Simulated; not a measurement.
# ZrSiH₃+ (singlet): PBE, r2SCAN, PBE0, B3LYP, wB97M-V, B2PLYP, PBE-QIDH, RKS PBE0 over vertical gaps between states and displaced geometries, def2-SVP

Aim: run ZrSiH₃+ (singlet) with these functionals over vertical gaps between states and displaced geometries, and hold them against the top wave-function level at the same points.

Program: an electronic-structure code, Gaussian basis. Level of theory: def2-SVP, all electrons in the functionals, frozen cores in the correlation of double hybrids and RPA. These are calculated values, not measurements.

Plan: PBE, r2SCAN, PBE0, B3LYP, wB97M-V, B2PLYP, PBE-QIDH, RKS PBE0, at charge 1, singlet; charge 1, triplet; displaced geometry v1; displaced geometry v2 (not every functional at every point).

17 further runs of the same task are left out: 7 that didn't finish, 10 set aside as unsound or not needed. Runs told in other sessions of the task aren't counted.

### Step 1. The geometry

The geometry is a PBE0/def2-TZVP stationary point (not a proven minimum). No spin-orbit coupling is included. Elements past krypton take def2 core potentials.

5 atoms, charge 1, spin multiplicity 1.

Atoms are counted from 1 here; the program's logs count them from 0.

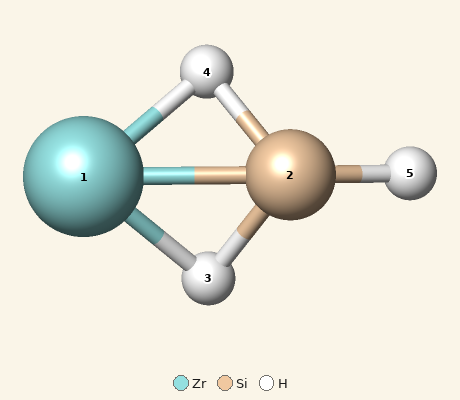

The structure; zirconium light teal, silicon light orange, hydrogen white; atoms are numbered from 1 in the order of the file.

No dispersion term is added; wB97M-V holds VV10 nonlocal correlation. B3LYP takes the VWN-RPA correlation.

The geometry shown and the zero of energy belong to the point charge 1, singlet. The yardstick, UCCSD(T), and other wave-function levels (R restricted, U unrestricted, valence and pair active spaces) come from earlier runs.

### Step 2. PBE, charge 1, singlet

in.yaml

```yaml
crystal:
  periodic: [false, false, false]
  atoms:
    - {symbol: Zr, position_ang: [-0.008859, 0.000000, 0.583581]}
    - {symbol: Si, position_ang: [0.095132, 0.000000, -1.723166]}
    - {symbol: H, position_ang: [-0.699272, -1.153566, -0.851546]}
    - {symbol: H, position_ang: [-0.699271, 1.153566, -0.851546]}
    - {symbol: H, position_ang: [-0.450481, 0.000000, -3.099406]}
basis:
  gaussian: {orbitals: def2-SVP}
total_charge: 1
magnetization: {spin_polarized: true, initial_magnetization: 0}
hamiltonian: {xc: {name: PBE}}
output: {orbitals: {seedname: orbitals}}
```

Run with:

```bash
$ dft run in.yaml --threads 1 --pin off --events-out ev --progress --plain --max-ram 2393MiB
```

Output, cut to the lines that bear on the results:

```text
Functional definition: PBE
  name "PBE"
  cite "Perdew, Burke & Ernzerhof, Phys. Rev. Lett. 77, 3865 (1996) doi:10.1103/PhysRevLett.77.3865"
  parent pbe
[...]
648 factors; their error is unknown
[...]
mean field -9190.02228597 eV, -337.7270897884 hartree, gradient 4.3e-6 eV, S^2 0.889415; 17 other end points of the search recorded, 0 dependent functions left out
reference -9190.02233577 eV, -337.7270916186 hartree; 14, 14 occupied and 50, 50 virtual orbitals, 648 factors
Total energy: -9190.02233577 eV, -337.7270916186 hartree
```

Run time: 29 s. Hardware: 1 thread of AMD EPYC 7B13, shared host.

From the report: ⟨S²⟩ of the determinant 0.889 (pure singlet: 0.00). The determinant of PBE (⟨S²⟩ 0.89) is far from a pure spin state, so its energy mixes those of several spin states; that is harmless only where they are near-degenerate.

### Step 3. PBE, charge 1, triplet

Edit in.yaml of step 2 so:

```diff
@@ -11,3 +11,3 @@
 total_charge: 1
-magnetization: {spin_polarized: true, initial_magnetization: 0}
+magnetization: {spin_polarized: true, initial_magnetization: 2}
 hamiltonian: {xc: {name: PBE}}
```

The command is unchanged.

Output, cut to the lines that bear on the results:

```text
Functional definition: PBE
  name "PBE"
  cite "Perdew, Burke & Ernzerhof, Phys. Rev. Lett. 77, 3865 (1996) doi:10.1103/PhysRevLett.77.3865"
  parent pbe
[...]
648 factors; their error is unknown
[...]
mean field -9190.11538750 eV, -337.7305112066 hartree, gradient 5.3e-6 eV, S^2 2.008657; 9 other end points of the search recorded, 0 dependent functions left out
reference -9190.11543970 eV, -337.7305131250 hartree; 15, 13 occupied and 49, 51 virtual orbitals, 648 factors
Total energy: -9190.11543970 eV, -337.7305131250 hartree
```

It took 12 s on 1 thread of AMD EPYC 7B13, shared host.

From the report: ⟨S²⟩ of the determinant 2.009 (pure triplet: 2.00).

From charge 1, singlet: -9.0 kJ/mol.

### Step 4. PBE, displaced geometry v1

in.yaml

```yaml
crystal:
  periodic: [false, false, false]
  atoms:
    - {symbol: Zr, position_ang: [-0.007790, 0.003541, 0.587404]}
    - {symbol: Si, position_ang: [0.095368, -0.012602, -1.730496]}
    - {symbol: H, position_ang: [-0.651072, -1.106858, -0.901490]}
    - {symbol: H, position_ang: [-0.753848, 1.137460, -0.871687]}
    - {symbol: H, position_ang: [-0.547442, 0.000073, -3.171037]}
basis:
  gaussian: {orbitals: def2-SVP}
total_charge: 1
magnetization: {spin_polarized: true, initial_magnetization: 0}
hamiltonian: {xc: {name: PBE}}
output: {orbitals: {seedname: orbitals}}
```

The command is unchanged.

Output, cut to the lines that bear on the results:

```text
Functional definition: PBE
  name "PBE"
  cite "Perdew, Burke & Ernzerhof, Phys. Rev. Lett. 77, 3865 (1996) doi:10.1103/PhysRevLett.77.3865"
  parent pbe
[...]
648 factors; their error is unknown
[...]
mean field -9189.96132485 eV, -337.7248495086 hartree, gradient 6.2e-6 eV, S^2 0.904591; 10 other end points of the search recorded, 0 dependent functions left out
reference -9189.96137448 eV, -337.7248513327 hartree; 14, 14 occupied and 50, 50 virtual orbitals, 648 factors
Total energy: -9189.96137448 eV, -337.7248513327 hartree
```

It took 11 s on 1 thread of AMD EPYC 7B13, shared host.

From the report: ⟨S²⟩ of the determinant 0.905 (pure singlet: 0.00). The determinant of PBE (⟨S²⟩ 0.90) is far from a pure spin state, so its energy mixes those of several spin states; that is harmless only where they are near-degenerate.

From charge 1, singlet: +5.9 kJ/mol.

### Step 5. PBE, displaced geometry v2

in.yaml

```yaml
crystal:
  periodic: [false, false, false]
  atoms:
    - {symbol: Zr, position_ang: [0.030654, -0.000260, 0.581383]}
    - {symbol: Si, position_ang: [-0.030229, 0.008114, -1.713771]}
    - {symbol: H, position_ang: [-0.748012, -1.177876, -0.850331]}
    - {symbol: H, position_ang: [-0.664903, 1.073987, -0.832117]}
    - {symbol: H, position_ang: [-0.519171, -0.098712, -3.182860]}
basis:
  gaussian: {orbitals: def2-SVP}
total_charge: 1
magnetization: {spin_polarized: true, initial_magnetization: 0}
hamiltonian: {xc: {name: PBE}}
output: {orbitals: {seedname: orbitals}}
```

Same command.

Output, cut to the lines that bear on the results:

```text
Functional definition: PBE
  name "PBE"
  cite "Perdew, Burke & Ernzerhof, Phys. Rev. Lett. 77, 3865 (1996) doi:10.1103/PhysRevLett.77.3865"
  parent pbe
[...]
648 factors; their error is unknown
[...]
mean field -9189.83914063 eV, -337.7203593215 hartree, gradient 8.8e-6 eV, S^2 0.882823; 10 other end points of the search recorded, 0 dependent functions left out
reference -9189.83919039 eV, -337.7203611500 hartree; 14, 14 occupied and 50, 50 virtual orbitals, 648 factors
Total energy: -9189.83919039 eV, -337.7203611500 hartree
```

It took 12 s on 1 thread of AMD EPYC 7B13, shared host.

From the report: ⟨S²⟩ of the determinant 0.883 (pure singlet: 0.00). The determinant of PBE (⟨S²⟩ 0.88) is far from a pure spin state, so its energy mixes those of several spin states; that is harmless only where they are near-degenerate.

From charge 1, singlet: +17.7 kJ/mol.

### Step 6. r2SCAN, charge 1, singlet

in.yaml

```yaml
crystal:
  periodic: [false, false, false]
  atoms:
    - {symbol: Zr, position_ang: [-0.008859, 0.000000, 0.583581]}
    - {symbol: Si, position_ang: [0.095132, 0.000000, -1.723166]}
    - {symbol: H, position_ang: [-0.699272, -1.153566, -0.851546]}
    - {symbol: H, position_ang: [-0.699271, 1.153566, -0.851546]}
    - {symbol: H, position_ang: [-0.450481, 0.000000, -3.099406]}
basis:
  gaussian: {orbitals: def2-SVP}
total_charge: 1
magnetization: {spin_polarized: true, initial_magnetization: 0}
hamiltonian: {xc: {name: r2SCAN}}
```

Launched as before.

Output, cut to the lines that bear on the results:

```text
Functional definition: r2SCAN
  name "r2SCAN"
  cite "Furness, Kaplan, Ning, Perdew & Sun, J. Phys. Chem. Lett. 11, 8208 (2020) doi:10.1021/acs.jpclett.0c02405"
  cite "Furness, Kaplan, Ning, Perdew & Sun, J. Phys. Chem. Lett. 11, 9248 (2020) doi:10.1021/acs.jpclett.0c03077"
  parent r2scan
[...]
648 factors; their error is unknown
[...]
mean field -9193.79020104 eV, -337.8655581135 hartree, gradient 1.1e-5 eV, S^2 0.947311; 18 other end points of the search recorded, 0 dependent functions left out
reference -9193.79022159 eV, -337.8655588687 hartree; 14, 14 occupied and 50, 50 virtual orbitals, 648 factors
Total energy: -9193.79022159 eV, -337.8655588687 hartree
```

Run time: 57 s. Hardware: 1 thread of AMD EPYC 7B13, shared host.

From the report: ⟨S²⟩ of the determinant 0.947 (pure singlet: 0.00). The determinant of r2SCAN (⟨S²⟩ 0.95) is far from a pure spin state, so its energy mixes those of several spin states; that is harmless only where they are near-degenerate.

### Step 7. r2SCAN, charge 1, triplet

Edit in.yaml of step 6 so:

```diff
@@ -11,3 +11,3 @@
 total_charge: 1
-magnetization: {spin_polarized: true, initial_magnetization: 0}
+magnetization: {spin_polarized: true, initial_magnetization: 2}
 hamiltonian: {xc: {name: r2SCAN}}
```

Launched as before.

Output, cut to the lines that bear on the results:

```text
Functional definition: r2SCAN
  name "r2SCAN"
  cite "Furness, Kaplan, Ning, Perdew & Sun, J. Phys. Chem. Lett. 11, 8208 (2020) doi:10.1021/acs.jpclett.0c02405"
  cite "Furness, Kaplan, Ning, Perdew & Sun, J. Phys. Chem. Lett. 11, 9248 (2020) doi:10.1021/acs.jpclett.0c03077"
  parent r2scan
[...]
648 factors; their error is unknown
[...]
mean field -9193.95973077 eV, -337.8717882162 hartree, gradient 4.2e-6 eV, S^2 2.014850; 7 other end points of the search recorded, 0 dependent functions left out
reference -9193.95975053 eV, -337.8717889424 hartree; 15, 13 occupied and 49, 51 virtual orbitals, 648 factors
Total energy: -9193.95975053 eV, -337.8717889424 hartree
```

Wall time 24 s (1 thread of AMD EPYC 7B13, shared host).

From the report: ⟨S²⟩ of the determinant 2.015 (pure triplet: 2.00).

From charge 1, singlet: -16.4 kJ/mol.

### Step 8. r2SCAN, displaced geometry v1

in.yaml

```yaml
crystal:
  periodic: [false, false, false]
  atoms:
    - {symbol: Zr, position_ang: [-0.007790, 0.003541, 0.587404]}
    - {symbol: Si, position_ang: [0.095368, -0.012602, -1.730496]}
    - {symbol: H, position_ang: [-0.651072, -1.106858, -0.901490]}
    - {symbol: H, position_ang: [-0.753848, 1.137460, -0.871687]}
    - {symbol: H, position_ang: [-0.547442, 0.000073, -3.171037]}
basis:
  gaussian: {orbitals: def2-SVP}
total_charge: 1
magnetization: {spin_polarized: true, initial_magnetization: 0}
hamiltonian: {xc: {name: r2SCAN}}
```

Same command.

Output, cut to the lines that bear on the results:

```text
Functional definition: r2SCAN
  name "r2SCAN"
  cite "Furness, Kaplan, Ning, Perdew & Sun, J. Phys. Chem. Lett. 11, 8208 (2020) doi:10.1021/acs.jpclett.0c02405"
  cite "Furness, Kaplan, Ning, Perdew & Sun, J. Phys. Chem. Lett. 11, 9248 (2020) doi:10.1021/acs.jpclett.0c03077"
  parent r2scan
[...]
648 factors; their error is unknown
[...]
mean field -9193.72153069 eV, -337.8630345247 hartree, gradient 8.2e-6 eV, S^2 0.956478; 12 other end points of the search recorded, 0 dependent functions left out
reference -9193.72155129 eV, -337.8630352815 hartree; 14, 14 occupied and 50, 50 virtual orbitals, 648 factors
Total energy: -9193.72155129 eV, -337.8630352815 hartree
```

Run time: 22 s. Hardware: 1 thread of AMD EPYC 7B13, shared host.

From the report: ⟨S²⟩ of the determinant 0.956 (pure singlet: 0.00). The determinant of r2SCAN (⟨S²⟩ 0.96) is far from a pure spin state, so its energy mixes those of several spin states; that is harmless only where they are near-degenerate.

From charge 1, singlet: +6.6 kJ/mol.

### Step 9. r2SCAN, displaced geometry v2

in.yaml

```yaml
crystal:
  periodic: [false, false, false]
  atoms:
    - {symbol: Zr, position_ang: [0.030654, -0.000260, 0.581383]}
    - {symbol: Si, position_ang: [-0.030229, 0.008114, -1.713771]}
    - {symbol: H, position_ang: [-0.748012, -1.177876, -0.850331]}
    - {symbol: H, position_ang: [-0.664903, 1.073987, -0.832117]}
    - {symbol: H, position_ang: [-0.519171, -0.098712, -3.182860]}
basis:
  gaussian: {orbitals: def2-SVP}
total_charge: 1
magnetization: {spin_polarized: true, initial_magnetization: 0}
hamiltonian: {xc: {name: r2SCAN}}
output: {forces: true}
```

Same command.

Output:

```text
Functional definition: r2SCAN
  name "r2SCAN"
  cite "Furness, Kaplan, Ning, Perdew & Sun, J. Phys. Chem. Lett. 11, 8208 (2020) doi:10.1021/acs.jpclett.0c02405"
  cite "Furness, Kaplan, Ning, Perdew & Sun, J. Phys. Chem. Lett. 11, 9248 (2020) doi:10.1021/acs.jpclett.0c03077"
  parent r2scan
  parameter k0 = 0.174
  parameter k1 = 0.065
  parameter a1 = 4.9479
  exchange = r2scan_x(k0 = k0, k1 = k1, a1 = a1)
  correlation = r2scan_c
648 factors; their error is unknown
mean field evaluation 1: about -9187.5470 eV, gradient 2.8e1 eV
mean field evaluation 2: about -9184.0541 eV, gradient 3.7e1 eV
mean field evaluation 4: about -9192.2084 eV, gradient 9.8e0 eV
mean field evaluation 8: about -9192.9632 eV, gradient 1.1e-1 eV
mean field evaluation 16: about -9192.9227 eV, gradient 2.5e-3 eV
mean field evaluation 32: about -9193.6127 eV, gradient 3.0e-3 eV
mean field evaluation 64: about -9193.5855 eV, gradient 8.6e-1 eV
mean field -9193.61268765 eV, -337.8590346166 hartree, gradient 6.3e-7 eV, S^2 0.943407; 10 other end points of the search recorded, 0 dependent functions left out
the calculation of the forces begins
reference -9193.61270839 eV, -337.8590353788 hartree; 14, 14 occupied and 50, 50 virtual orbitals, 648 factors
Total energy: -9193.61270839 eV, -337.8590353788 hartree
Atom 0 at     0.030654    -0.000260     0.581383 Å, force     0.351292    -0.363311     1.514015 eV/Å
Atom 1 at    -0.030229     0.008114    -1.713771 Å, force     0.719261    -1.207740    -2.768679 eV/Å
Atom 2 at    -0.748012    -1.177876    -0.850331 Å, force    -0.150922     0.360894     0.052002 eV/Å
Atom 3 at    -0.664903     1.073987    -0.832117 Å, force    -1.096494     0.951795     0.119537 eV/Å
Atom 4 at    -0.519171    -0.098712    -3.182860 Å, force     0.176864     0.258362     1.083125 eV/Å
Dipole moment:     0.033011     0.030340     0.494294 e Å
```

Wall time 27 s (1 thread of AMD EPYC 7B13, shared host).

From the report: ⟨S²⟩ of the determinant 0.943 (pure singlet: 0.00). The determinant of r2SCAN (⟨S²⟩ 0.94) is far from a pure spin state, so its energy mixes those of several spin states; that is harmless only where they are near-degenerate.

From charge 1, singlet: +17.1 kJ/mol.

### Step 10. PBE0, charge 1, singlet

in.yaml

```yaml
crystal:
  periodic: [false, false, false]
  atoms:
    - {symbol: Zr, position_ang: [-0.008859, 0.000000, 0.583581]}
    - {symbol: Si, position_ang: [0.095132, 0.000000, -1.723166]}
    - {symbol: H, position_ang: [-0.699272, -1.153566, -0.851546]}
    - {symbol: H, position_ang: [-0.699271, 1.153566, -0.851546]}
    - {symbol: H, position_ang: [-0.450481, 0.000000, -3.099406]}
basis:
  gaussian: {orbitals: def2-SVP}
total_charge: 1
magnetization: {spin_polarized: true, initial_magnetization: 0}
hamiltonian: {xc: {name: PBE0}}
output: {orbitals: {seedname: orbitals}}
```

Same command.

Output, cut to the lines that bear on the results:

```text
Functional definition: PBE0
  name "PBE0"
  cite "Adamo & Barone, J. Chem. Phys. 110, 6158 (1999) doi:10.1063/1.478522"
  cite "Perdew, Burke & Ernzerhof, Phys. Rev. Lett. 77, 3865 (1996) doi:10.1103/PhysRevLett.77.3865"
  parent pbe
[...]
653 factors; integrals over basis functions are off by at most 1.1e-3 eV
[...]
mean field -9190.26774763 eV, -337.7361103381 hartree, gradient 5.3e-6 eV, S^2 0.909791; 9 other end points of the search recorded, 0 dependent functions left out
reference -9190.26778434 eV, -337.7361116871 hartree; 14, 14 occupied and 50, 50 virtual orbitals, 653 factors
Total energy: -9190.26778434 eV, -337.7361116871 hartree
```

Wall time 13 s (1 thread of AMD EPYC 7B13, shared host).

From the report: ⟨S²⟩ of the determinant 0.910 (pure singlet: 0.00). The determinant of PBE0 (⟨S²⟩ 0.91) is far from a pure spin state, so its energy mixes those of several spin states; that is harmless only where they are near-degenerate.

### Step 11. PBE0, charge 1, triplet

Edit in.yaml of step 10 so:

```diff
@@ -11,3 +11,3 @@
 total_charge: 1
-magnetization: {spin_polarized: true, initial_magnetization: 0}
+magnetization: {spin_polarized: true, initial_magnetization: 2}
 hamiltonian: {xc: {name: PBE0}}
```

Launched as before.

Output, cut to the lines that bear on the results:

```text
Functional definition: PBE0
  name "PBE0"
  cite "Adamo & Barone, J. Chem. Phys. 110, 6158 (1999) doi:10.1063/1.478522"
  cite "Perdew, Burke & Ernzerhof, Phys. Rev. Lett. 77, 3865 (1996) doi:10.1103/PhysRevLett.77.3865"
  parent pbe
[...]
653 factors; integrals over basis functions are off by at most 1.1e-3 eV
[...]
mean field -9190.40622267 eV, -337.7411992022 hartree, gradient 6.0e-6 eV, S^2 2.012098; 5 other end points of the search recorded, 0 dependent functions left out
reference -9190.40626059 eV, -337.7412005955 hartree; 15, 13 occupied and 49, 51 virtual orbitals, 653 factors
Total energy: -9190.40626059 eV, -337.7412005955 hartree
```

Run time: 7 s. Hardware: 1 thread of AMD EPYC 7B13, shared host.

From the report: ⟨S²⟩ of the determinant 2.012 (pure triplet: 2.00).

From charge 1, singlet: -13.4 kJ/mol.

### Step 12. PBE0, displaced geometry v1

in.yaml

```yaml
crystal:
  periodic: [false, false, false]
  atoms:
    - {symbol: Zr, position_ang: [-0.007790, 0.003541, 0.587404]}
    - {symbol: Si, position_ang: [0.095368, -0.012602, -1.730496]}
    - {symbol: H, position_ang: [-0.651072, -1.106858, -0.901490]}
    - {symbol: H, position_ang: [-0.753848, 1.137460, -0.871687]}
    - {symbol: H, position_ang: [-0.547442, 0.000073, -3.171037]}
basis:
  gaussian: {orbitals: def2-SVP}
total_charge: 1
magnetization: {spin_polarized: true, initial_magnetization: 0}
hamiltonian: {xc: {name: PBE0}}
output: {orbitals: {seedname: orbitals}}
```

Launched as before.

Output, cut to the lines that bear on the results:

```text
Functional definition: PBE0
  name "PBE0"
  cite "Adamo & Barone, J. Chem. Phys. 110, 6158 (1999) doi:10.1063/1.478522"
  cite "Perdew, Burke & Ernzerhof, Phys. Rev. Lett. 77, 3865 (1996) doi:10.1103/PhysRevLett.77.3865"
  parent pbe
[...]
654 factors; integrals over basis functions are off by at most 1.0e-3 eV
[...]
mean field -9190.19387297 eV, -337.7333954945 hartree, gradient 2.7e-6 eV, S^2 0.924346; 9 other end points of the search recorded, 0 dependent functions left out
reference -9190.19390965 eV, -337.7333968424 hartree; 14, 14 occupied and 50, 50 virtual orbitals, 654 factors
Total energy: -9190.19390965 eV, -337.7333968424 hartree
```

It took 12 s on 1 thread of AMD EPYC 7B13, shared host.

From the report: ⟨S²⟩ of the determinant 0.924 (pure singlet: 0.00). The determinant of PBE0 (⟨S²⟩ 0.92) is far from a pure spin state, so its energy mixes those of several spin states; that is harmless only where they are near-degenerate.

From charge 1, singlet: +7.1 kJ/mol.

### Step 13. PBE0, displaced geometry v2

in.yaml

```yaml
crystal:
  periodic: [false, false, false]
  atoms:
    - {symbol: Zr, position_ang: [0.030654, -0.000260, 0.581383]}
    - {symbol: Si, position_ang: [-0.030229, 0.008114, -1.713771]}
    - {symbol: H, position_ang: [-0.748012, -1.177876, -0.850331]}
    - {symbol: H, position_ang: [-0.664903, 1.073987, -0.832117]}
    - {symbol: H, position_ang: [-0.519171, -0.098712, -3.182860]}
basis:
  gaussian: {orbitals: def2-SVP}
total_charge: 1
magnetization: {spin_polarized: true, initial_magnetization: 0}
hamiltonian: {xc: {name: PBE0}}
output: {forces: true, orbitals: {seedname: orbitals}}
```

Same command.

Output:

```text
Functional definition: PBE0
  name "PBE0"
  cite "Adamo & Barone, J. Chem. Phys. 110, 6158 (1999) doi:10.1063/1.478522"
  cite "Perdew, Burke & Ernzerhof, Phys. Rev. Lett. 77, 3865 (1996) doi:10.1103/PhysRevLett.77.3865"
  parent pbe
  parameter a = 0.25
  parameter kappa = 0.804
  parameter beta = 0.06672455060314922
  exchange = (1 - a)*pbe_x(kappa = kappa, mu = beta*pi^2/3) + a*exact_x
  correlation = pbe_c(beta = beta)
652 factors; integrals over basis functions are off by at most 1.1e-3 eV
mean field evaluation 1: about -9184.9570 eV, gradient 2.7e1 eV
mean field evaluation 2: about -9184.0000 eV, gradient 3.1e1 eV
mean field evaluation 4: about -9189.5360 eV, gradient 3.6e0 eV
mean field evaluation 8: about -9189.6539 eV, gradient 1.4e-1 eV
mean field evaluation 16: about -9189.6546 eV, gradient 1.9e-3 eV
mean field evaluation 32: about -9190.0740 eV, gradient 9.0e-1 eV
mean field evaluation 64: about -9190.0497 eV, gradient 3.5e-1 eV
mean field -9190.09183694 eV, -337.7296457394 hartree, gradient 4.9e-7 eV, S^2 0.905167; 9 other end points of the search recorded, 0 dependent functions left out
the calculation of the forces begins
reference -9190.09187377 eV, -337.7296470929 hartree; 14, 14 occupied and 50, 50 virtual orbitals, 652 factors
Total energy: -9190.09187377 eV, -337.7296470929 hartree
Atom 0 at     0.030654    -0.000260     0.581383 Å, force     0.332606    -0.362389     1.292569 eV/Å
Atom 1 at    -0.030229     0.008114    -1.713771 Å, force     0.708304    -1.217607    -2.567786 eV/Å
Atom 2 at    -0.748012    -1.177876    -0.850331 Å, force    -0.137492     0.329347     0.055165 eV/Å
Atom 3 at    -0.664903     1.073987    -0.832117 Å, force    -1.084016     0.991398     0.129976 eV/Å
Atom 4 at    -0.519171    -0.098712    -3.182860 Å, force     0.180599     0.259251     1.090076 eV/Å
Dipole moment:     0.036672     0.031426     0.510680 e Å
```

Run time: 14 s. Hardware: 1 thread of AMD EPYC 7B13, shared host.

From the report: ⟨S²⟩ of the determinant 0.905 (pure singlet: 0.00). The determinant of PBE0 (⟨S²⟩ 0.91) is far from a pure spin state, so its energy mixes those of several spin states; that is harmless only where they are near-degenerate.

From charge 1, singlet: +17.0 kJ/mol.

(Continued in part 2 of 3.)
